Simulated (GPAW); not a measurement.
Ca2NF (R-3m), N K edge of atom 4, with 6 Ca at 2.40 Å (octahedral, site symmetry -3m). Method: GPAW, LDA, full core hole (charged cell), 12-atom cell with 6.1 Å between holes, 4×4×4 k points, dipole transitions, Gaussian full width 0.9 eV up to 4 eV, rising linearly to 3.5 eV at 25 eV.

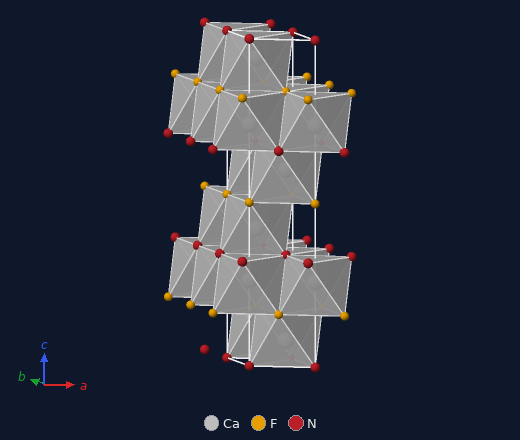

The structure (calcium light grey, fluorine orange, nitrogen red). Bonds to atoms that aren't drawn are left out. 1×2×1 conventional cells are drawn. Some periodic images of atoms are drawn too.

```xyz
4
Lattice="1.7717 1.0229 5.8215 -1.7717 1.0229 5.8215 0.0000 -2.0458 5.8215" Properties=species:S:1:pos:R:3 pbc="T T T"
Ca    0.0000    0.0000   12.8993
Ca    0.0000    0.0000    4.5653
F     0.0000    0.0000    8.7323
N     0.0000    0.0000    0.0000
```

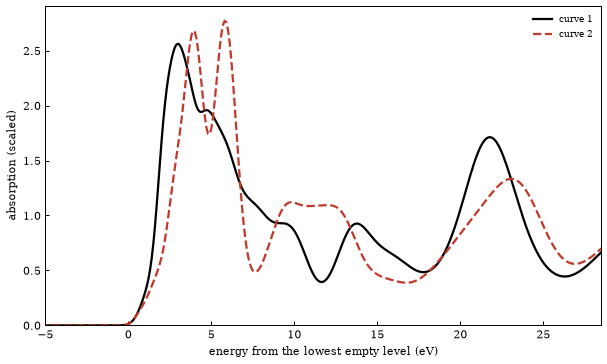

Energy from the lowest empty level; a common scale on which the isotropic spectrum has a mean of 1 over the first 20 eV.

Question: The curves are for the electric vector along different Cartesian axes of the cell as given, averaged over the symmetry-equivalent atoms. Which is which?

Curve 1: along z (c), main maxima 3.0 eV (2.56), 13.8 eV (0.93) and 21.8 eV (1.71). Curve 2: along x (⊥ c) (the other in-plane axis gives the same curve within 3 %), main maxima 3.9 eV (2.68), 5.8 eV (2.77) and 23.1 eV (1.33). A K edge sees empty p states on the absorber. Each direction probes the empty orbitals that point along it. The holes are only 6.1 Å apart, so the shape is probably not converged with cell size; no larger cell was run here. The mesh is coarse (0.31 Å⁻¹ between points), so small maxima may be mesh ripples.

Run times and hardware (GPAW, LDA, Ca2NF, cutoff 500 eV), all on 4 MPI ranks of Intel Xeon Platinum 8488C (Sapphire Rapids), shared host:

| run | atoms | k-mesh | spectrum's k-mesh | empty bands | core hole | wall time |
| --- | --- | --- | --- | --- | --- | --- |
| SCF | 4 | 8×8×8 | – | – | – | 30 s |
| core-level spectrum | 12 | 3×3×3 | 4×4×4 | 116 | FCH | 86 s |

[Banner, clock and machine lines of the logs are left out without a mark of their own.]

[Logs are printed without paths, hosts, clocks, repeated set-up lines and the standing remarks that a program may print on its own settings, such as how far it seeks lower states.]

[Hosts, paths, dates, database ids (printed as entryN), source tags and the programs' standing remarks are cut or masked in the printed files.]

[Lists of maxima count a maximum above −3 eV only where it reaches 4 % of the highest in the window and stands out from its surroundings by 2 % of it (1.5 % where it reaches 55 %); shoulders and weaker maxima are passed over, and of the rest the first, up to two pre-edge ones and the few strongest are named.]
